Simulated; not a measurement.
# Lu on the Sn site in SnO₂: how the atoms around it move

Lu on the Sn site in SnO₂, a crystal with space group P4₂/mnm: charge state +1, in a supercell of 72 atoms whose total spin moment was set to 2 μB. The atoms were relaxed with r²SCAN.

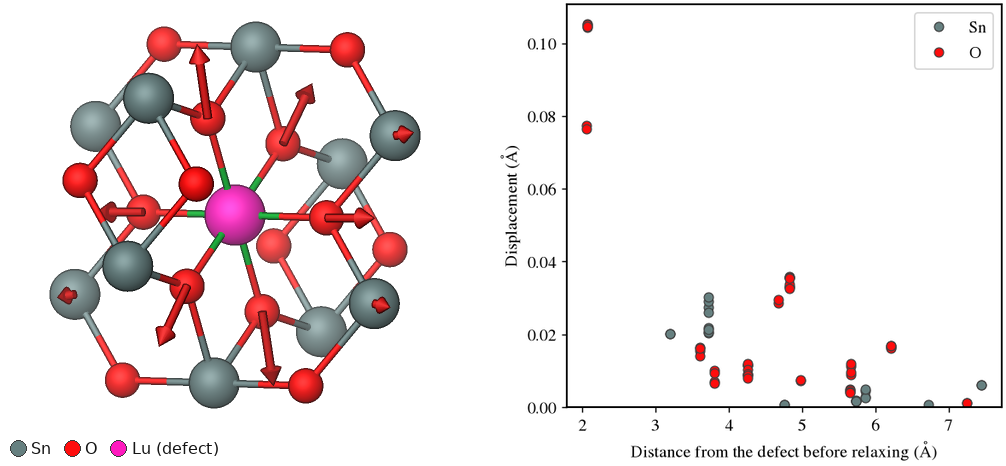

Left: the surroundings of the defect before relaxing, with arrows 14 times as long as the displacements. Right: how far each other atom moves.

The nearest neighbours of the Lu atom are six O. Their distance from it grows from 2.06 to 2.16 Å on average. The largest displacement of another atom is 0.11 Å; beyond 4.8 Å, half the shortest distance between a defect and its periodic image, no atom moves by more than 0.04 Å.

Cost of the run (relaxation of atoms, r2SCAN, spin-polarised, LuSn23O48, 72 atoms, charge +1, k-mesh 1×1×1, cutoff 500 eV): 19 min of wall time on 4 threads of Arm Neoverse V2, shared host.
